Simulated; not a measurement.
## WS2: Wannier-function calculation

System: WS2 (R3m, 3 atoms in the cell).
Method: DFT, PBE, plane waves, PAW, no spin polarisation.

The structure derives from an entry of the Crystallography Open Database. The geometry comes from this level: r2scan-rvv10.

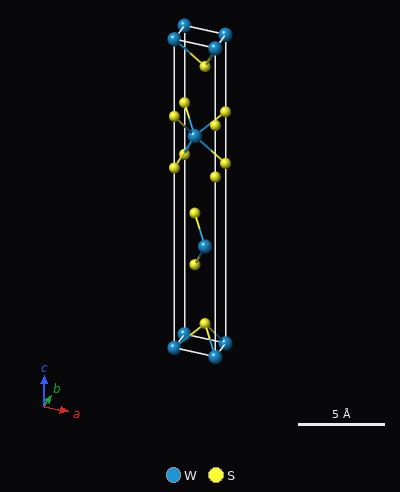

Fig. 1: The structure as given in the input (ball-and-stick view of the cell 3 times as large as that of the calculation, set on its symmetry axes, seen slightly off an axis). An atom can appear more than once, as a periodic image. Near neighbours in the periodic cell (some may lie outside the picture): W has 6 S at 2.41 Å; S has 3 W at 2.41 Å.

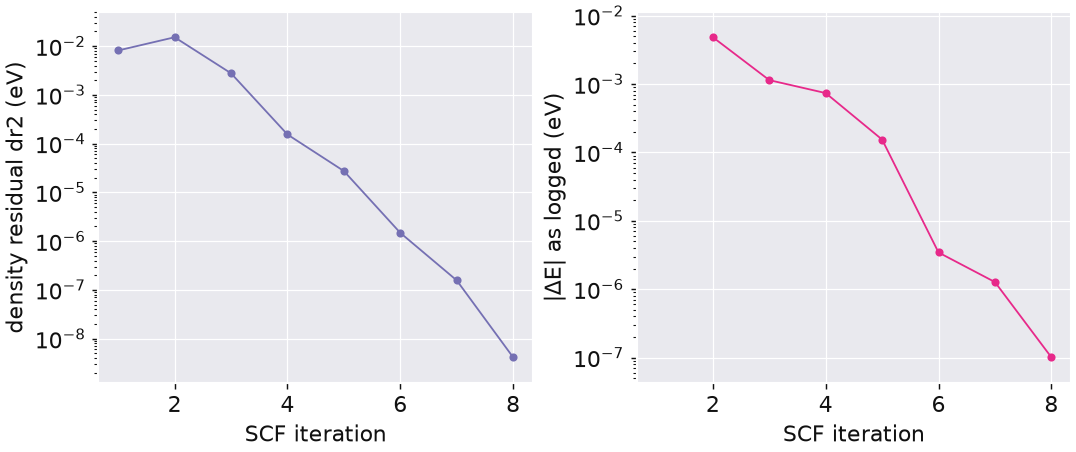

Fig. 2: Convergence of the self-consistent field: density residual dr2 and size of the energy change against the SCF iteration. The residual falls almost steadily, with no more than small rises.

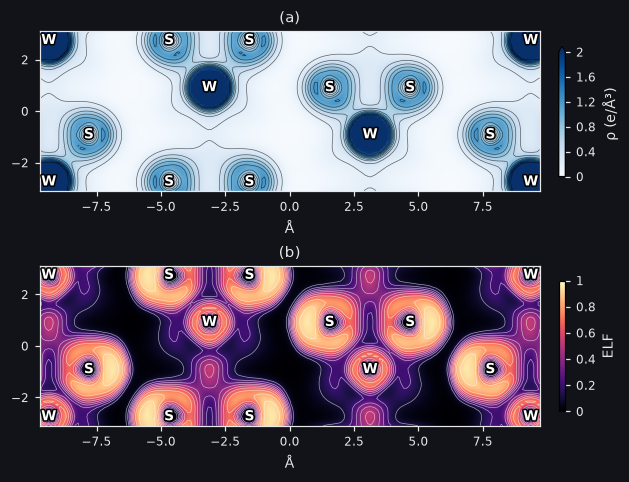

Fig. 3: (a) valence pseudo-density; (b) ELF on the (110) plane of the conventional cell. The section cuts through W and S sites. W–S (2.41 Å): ρ at the midpoint is about 0.63 e/Å³; the ELF is about 0.50 at the midpoint. Away from the nuclei the density in this plane falls to 0.01 e/Å³ at its lowest. The ELF has a maximum of about 0.55 in the space between the atoms. The strong features right at W lie inside the PAW spheres (semicore, d or f shells) and say nothing about bonding. In a PAW calculation such maps are meaningful between the atoms, not at the nuclei.

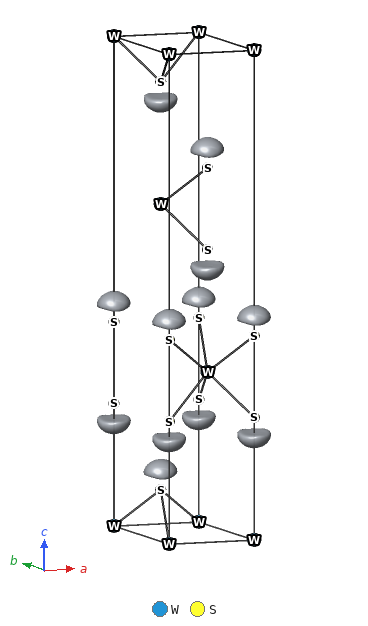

Fig. 4: Isosurface of the ELF at 0.9 (grey), seen at an oblique angle. Only the valence region is drawn (cores and ρ < 0.01 e/Å³ removed). Sticks mark near contacts. The outline is the cell set on symmetry axes. Values along the shortest contacts: W–S (2.41 Å): the ELF is about 0.50 at the midpoint.

The input that produced these results follows, with the program's output.

**Input**
```yaml
crystal:
  lattice:
    - [1.585886709, 0.9156121184, 6.2374759783]
    - [-1.585886709, 0.9156121184, 6.2374759783]
    - [0.0, -1.8312242367, 6.2374759783]
  atoms:
    - { symbol: W, position: [0.0006662242, 0.0006662242, 0.0006662242] }
    - { symbol: S, position: [0.2505579538, 0.2505579538, 0.2505579538] }
    - { symbol: S, position: [0.4174758221, 0.4174758221, 0.4174758221] }
kpoints:
  mp_grid: { grid: [8, 8, 8] }
  band_path:
    path:
      - [[0.0, 0.0, 0.0], [-0.5, -0.5, -0.5], [-0.5, -0.1810319445962, -0.8189680554038]]
      - [[-0.1810319445962, 0.1810319445962, -0.5], [-1.995716403406e-17, 5.072182888736e-17, -0.5], [0.0, 0.0, 0.0], [-1.793278105813e-16, 0.3405159722981, -0.3405159722981]]
      - [[-0.3405159722981, 1.283253327418e-16, -0.6594840277019], [-0.5, 3.92852878276e-17, -0.5], [0.0, 0.0, 0.0]]
    npoints: 10
hamiltonian:
  xc: pbe
scf:
  occupations: { method: fixed }
  n_extra_bands: 6
output:
  forces: false
  stress: false
  eigenvalues: true
  wannier:
    kmesh: [5, 5, 5]
    projections: [{ species: S, l: p, shell: 3 }]
    minimise: true
    write_hr: true
    conv_tol: 1.0e-08
    max_iter: 1000
  write_density: true
  write_potential: true
  elf: true
  volumetric_format: npy
```

**File wannier.win**
```
! dft wannier90 interface
! projections by site (counted from 0) and shell: 1 3P, 2 3P
! states of the run's bands (counted from 1): combinations of 7-17
! their least projectability: 0.6231
num_bands = 6
num_wann  = 6
num_iter  = 2000
conv_tol = 1e-8
conv_window = 5
guiding_centres = true
write_hr = true

begin unit_cell_cart
Ang
       1.5858867090184174       0.9156121183726997        6.237475978297553
      -1.5858867090184174       0.9156121183726997        6.237475978297553
                      0.0      -1.8312242366954004        6.237475978304893
end unit_cell_cart

begin atoms_frac
W               0.0006662242             0.0006662242             0.0006662242
S               0.2505579538             0.2505579538             0.2505579538
S               0.4174758221             0.4174758221             0.4174758221
end atoms_frac

mp_grid = 5 5 5
```

Launch command:
```bash
dft run input.yaml --threads 4 --pin off --max-ram 3686MiB --backend cpu --events-out ev --progress --plain --runs-dir out
```

**What the program printed**
```
basis.fft_grid_basis auto: the FFT boxes are laid along the combinations [[1, -1, 0], [0, 1, 0], [0, -1, 1]] of the cell's own vectors, 3.172, 6.501 and 3.172 Å long. The dense box has 24×45×24 points. Along the cell's own vectors, as sized, it would have 45×45×45, 3.52 times as many. Of the 6 symmetry operations that the crystal satisfies within crystal.symmetry.tolerance (time reversal apart; of a slab, those that keep its plane) the dense box along the cell's own vectors carries 6, and the one as laid loses 4 of those. basis.fft_grid_basis: typed keeps the cell's own vectors: state it where this run's energies or levels are differenced outside the engine with another run's, or held beside a run that keeps those vectors. Those combinations have planes normal to reciprocal vector 3, as the cell's own vectors have. Each planar average written beside output.write_density, output.write_potential has a row for each plane of the box: 24. The volumetric files lie along those combinations, not along the cell's own vectors: a cube or XSF file states them, and fields.json those of NumPy files.
scf.n_extra_bands = 6 over 13 filled bands (N_el = 26.0): the run solves 19 bands
Engine: dft, aarch64-unknown-linux-gnu
Pseudopotentials: kind: paw
Pseudopotential: W, paw, valence charge 14, recommended cutoff 420 eV (normal), W.paw
Pseudopotential: S, paw, valence charge 6, recommended cutoff 420 eV (normal), S.paw
Functional definition: PBE
  parameter kappa = 0.804
  parameter beta = 0.06672455060314922
  exchange = pbe_x(kappa = kappa, mu = beta*pi^2/3)
  correlation = pbe_c(beta = beta)
Crystal: 3 atoms, lattice volume = 54.343 Å³
Basis set: ecut = 420 eV, 1041 PW (Γ), FFT grids on a1−a2, a2, −a2+a3
Bands: 19, of which v1, the nominal top of the filled ones, is band 13 counted from 1 (12 counted from 0)
Symmetry: 6 space group operations
Space group: R3m (ITA 160), of the structure as read, at distance tolerance 3.8e-5 Å
k-points: 65 of 512 (time reversal used)
Non-local potential: W, projectors of the file, l = 0: 3, l = 1: 2, l = 2: 2, l = 3: 1
Non-local potential: S, projectors of the file, l = 0: 2, l = 1: 2, l = 2: 2
PAW form: soft (Blöchl's): semilocal exchange-correlation on the pseudo side does not see the compensation charge
PAW one-centre angular grid: W, 590 points (default); XC on 64 Gauss nodes
PAW one-centre angular grid: S, 110 points (default); XC on 64 Gauss nodes
Initial density: superposition of atomic densities (neutral atoms: chi_scale 0, normalization atom), corrected by the library's trained network
Initial wavefunctions: pseudopotential atomic-orbital guess
Functional: x = pbe(κ = 0.804, μ = 0.2195149727645171), c = pbe(β = 0.06672455060314922)
SCF iter   1: F=—  HF=-12191.387524 eV  |F-HF|=—  |Δ(HF+E_count)|=         —  Δρ=5.15e-3  dr2=8.15e-3  ethr=1.77e-3  ⟨swp⟩=5.0  Hψ=5876  notcnv=0  defer=233
preconditioner: auto → none  [insulator: Δε(μ)=1.217 eV  Ē_g=10.179 eV  n_scr=16 (ndim 8)  ℏωp=21.4 eV  f_vac=0.020  ε∞_Penn≈5.4]
SCF iter   2: F=—  HF=-12191.392356 eV  |F-HF|=—  |Δ(HF+E_count)|=   4.83e-3  Δρ=3.70e-3  dr2=1.52e-2  ethr=3.14e-5  ⟨swp⟩=2.5  Hψ=2311  notcnv=0  defer=259
SCF iter   3: F=—  HF=-12191.391217 eV  |F-HF|=—  |Δ(HF+E_count)|=   1.14e-3  Δρ=2.16e-3  dr2=2.77e-3  ethr=3.14e-5  ⟨swp⟩=2.2  Hψ=1714  notcnv=0  defer=259
SCF iter   4: F=—  HF=-12191.391954 eV  |F-HF|=—  |Δ(HF+E_count)|=   7.37e-4  Δρ=7.43e-4  dr2=1.54e-4  ethr=1.06e-5  ⟨swp⟩=2.0  Hψ=1543  notcnv=0  defer=260
SCF iter   5: F=—  HF=-12191.392108 eV  |F-HF|=—  |Δ(HF+E_count)|=   1.54e-4  Δρ=1.91e-4  dr2=2.74e-5  ethr=5.93e-7  ⟨swp⟩=2.0  Hψ=1669  notcnv=0  defer=235
SCF iter   6: F=—  HF=-12191.392112 eV  |F-HF|=—  |Δ(HF+E_count)|=   3.44e-6  Δρ=6.08e-5  dr2=1.48e-6  ethr=1.05e-7  ⟨swp⟩=2.1  Hψ=1519  notcnv=0  defer=109
SCF iter   7: F=—  HF=-12191.392113 eV  |F-HF|=—  |Δ(HF+E_count)|=   1.27e-6  Δρ=1.46e-5  dr2=1.57e-7  ethr=5.70e-9  ⟨swp⟩=2.1  Hψ=1722  notcnv=0  defer=109
SCF iter   8: F=-12191.392113 eV  HF=-12191.392113 eV  |F-HF|=1.10e-8  |Δ(HF+E_count)|=   1.01e-7  Δρ=3.45e-6  dr2=4.15e-9  ethr=3.85e-10  ⟨swp⟩=8.2  Hψ=4811  notcnv=0
SCF 1 converged in 8 iterations: F = -12191.392113 eV  dr2 = 4.15e-9
  greatest PAW one-centre occupation: 1.000 electrons in one spin orbital (limit 2), on the W atom at site 0 (counted from 0), in its partial waves of l = 0
NSCF: frozen V_eff on 73 k-points
NSCF: frozen V_eff on 21 k-points
the Wannier pass solved 21 of the 125 points of its mesh, and has the states at the others by symmetry: states obtained by the crystal's operations at points that were solved too leave a residual of 4.92e-13 eV (read by the count's bands and the next), within 5.56e-6 eV
NSCF: frozen V_eff on 21 k-points
the Wannier pass solved 21 of the 125 points of its mesh, and has the states at the others by symmetry: states obtained by the crystal's operations at points that were solved too leave a residual of 2.79e-13 eV (read by the count's bands and the next), within 5.56e-6 eV
SCF converged after 8 iterations
Free energy (F): -12191.392113 eV
Harris-Foulkes:  -12191.392113 eV  (|F-HF|=1.10e-8)
Internal energy: -12191.392113 eV  (E = F + TS)
E sigma→0 (E₀):  -12191.392113 eV
Fermi energy:    11.395983 eV
--- Per-component energies (eV) ---
  E_band       = -195.216542
  E_kinetic    = 666.866948
  E_local      = -1812.928385  (includes V_loc(G=0)·N_el)
  E_nonlocal   = 57.385840
  E_hartree    = 721.973237
  E_xc         = -462.400067
  E_vxc        = -415.363401  (∫ρ·V_xc dr)
  E_paw        = -9763.159933  (= ΣΔE_a)
  E_vpaw       = -135.123044  (= ΣTr[D̂ρ^β])
  E_aug_tail   = -0.000061  (compensation charges beyond the density's cutoff)
  E_ewald      = -1599.129692
  E_smearing   = -0.000000  (= −TS)
  E_closure    = 0.000000  (closes the sum)
  Σ components = -12191.392113   (vs F -12191.392113, Δ=0.00e0)
--- Band table (eV; the first three rows and the last of 65) ---
  k-point 0: bands = ["-63.1784", "-27.4704", "-27.3072", "-27.3072", "-4.1954", "-2.2503", "3.8629", "7.8524", "7.8524", "9.0834", "9.0834", "9.8035", "10.2504", "13.6066", "13.6066", "13.8856", "13.8856", "16.0228", "19.1739"]
  k-point 1: bands = ["-63.1758", "-27.4609", "-27.3593", "-27.3193", "-3.9352", "-2.1748", "4.1784", "7.2358", "8.1061", "8.2530", "8.7015", "9.9381", "10.2891", "13.2125", "13.6195", "13.6785", "14.0505", "17.0988", "19.7115"]
  k-point 2: bands = ["-63.1695", "-27.4830", "-27.4381", "-27.3483", "-3.2426", "-1.9752", "4.8479", "6.1629", "7.0548", "7.9945", "8.7293", "9.4970", "9.8144", "12.7993", "13.3997", "14.2443", "14.7811", "17.9874", "19.5533"]
  k-point 64: bands = ["-63.1784", "-27.4704", "-27.3072", "-27.3072", "-4.0077", "-2.6134", "4.7853", "7.6898", "7.8384", "7.8384", "9.1124", "9.1124", "11.3960", "13.6839", "13.6839", "13.7690", "13.7690", "16.2481", "19.5806"]
Wannier search: line search 1 of at most 1000: gauge-dependent spread (as the search counts it) 0.3716087 Å², largest recent change 7.1e-2 Å² and fall left 6.2e-5 Å² against conv_tol 1.0e-8 Å², 0 stops escaped
WARN: [file] 28 periodic images of 26 elements of H(R) lie 4.88e-4 to 1.95e-3 Å beyond their element's nearest image, near the 9.77e-4 Å window within which an element is shared among its images; whether they share it moves the interpolated H(k) by 1.7e-2 eV (Frobenius norm, root mean square over the Brillouin zone); at the model's own mesh points H(k) does not change
```

**File rho_z.tsv**
```
# z_ang	rho[e/angstrom^3]
# format = dft-planar-average/11
# lattice	1.585886709	0.915612118	6.237475978
# lattice	-1.585886709	0.915612118	6.237475978
# lattice	0.000000000	-1.831224237	6.237475978
# sites	3
# site	74	0.000000000	0.000000000	0.012466672
# site	16	0.000000000	0.000000000	4.688547654
# site	16	0.000000000	0.000000000	7.811986236
0.000000	6.775891e-1
0.270864	7.087846e-1
0.541727	7.219472e-1
0.812591	7.074097e-1
1.083455	6.646174e-1
1.354319	6.052907e-1
1.625182	5.458046e-1
1.896046	4.971111e-1
2.166910	4.612017e-1
2.437774	4.338264e-1
2.708637	4.094629e-1
2.979501	3.851386e-1
3.250365	3.600936e-1
3.521229	3.340543e-1
3.792092	3.075417e-1
4.062956	2.833581e-1
4.333820	2.683340e-1
4.604684	2.723630e-1
4.875547	3.032980e-1
5.146411	3.616052e-1
5.417275	4.379064e-1
5.688139	5.162901e-1
5.959002	5.835104e-1
6.229866	6.360751e-1
```

**File wannier.spreads.toml**
```
omega_i_ang2 = 12.427166545303479
omega_d_ang2 = 0.018503458426907368
omega_od_ang2 = 0.3527687493736604
omega_total_ang2 = 12.798438753104046
least_projectability = 0.6231378612166713
b_vectors_match_mmn = true
n_iter = 34
converged = true
rejected_fitted_steps = 0

[[wannier]]
r = [-0.018267978712478195, 0.028568600329562065, 4.94768644148037]
spread = 2.0320184262487366

[[wannier]]
r = [0.01640453229379, -0.029582108686042403, 4.947706951025224]
spread = 2.0321883167876784

[[wannier]]
r = [0.007205412519497064, 0.03631696619933931, 7.555402830684807]
spread = 2.0336393080240356

[[wannier]]
r = [-0.006716523750301476, -0.03762257978170481, 7.555382397024162]
spread = 2.034929970721592

[[wannier]]
r = [0.000031107272869766874, 0.00003909546000837844, 7.713209935510543]
spread = 2.3257134556712273

[[wannier]]
r = [0.0005906046283363234, 0.0003988827311356958, 4.812687361425405]
spread = 2.339949275650433

[[curvature_check]]
after_line_search = 9
omega_tilde_before_ang2 = 0.3712962498923923
krylov_steps = 25
lowest_ritz_value_ang2 = -0.0007752116620410097
residual_ang2 = 1.3840783836095535e-15
settled = true
first_negative_step = 5
curvature_along_ang2 = -0.0007752116620410102
angle_rad = 0.11572950929935817
omega_tilde_after_ang2 = 0.37129028361148486
outcome = "escaped"

[[curvature_check]]
after_line_search = 34
omega_tilde_before_ang2 = 0.37127220780056774
krylov_steps = 24
lowest_ritz_value_ang2 = 7.646745915428837e-6
residual_ang2 = 3.200848723503019e-14
settled = true
outcome = "no-negative-curvature"
```

**Summary**

| quantity | value |
| --- | --- |
| outcome | converged |
| space group (tolerance 0.01 Å) | R3m (160) |
| electrons treated | 26 |
| free energy | −12191.3921 eV |
| total spread of the Wannier functions | 12.798 Å² |
| Fermi energy | 11.396 eV |
| gap on the k-point mesh | 1.22 eV |
| hardware | 4 threads of Arm Neoverse V2, 24 GiB of memory available, shared host |
| wall time | 4.1 s (CPU time 15 s) |
| peak memory | 0.38 GiB |

Settings chosen away from the usual ones: mesh. Spin–orbit coupling is left out, which matters for W.
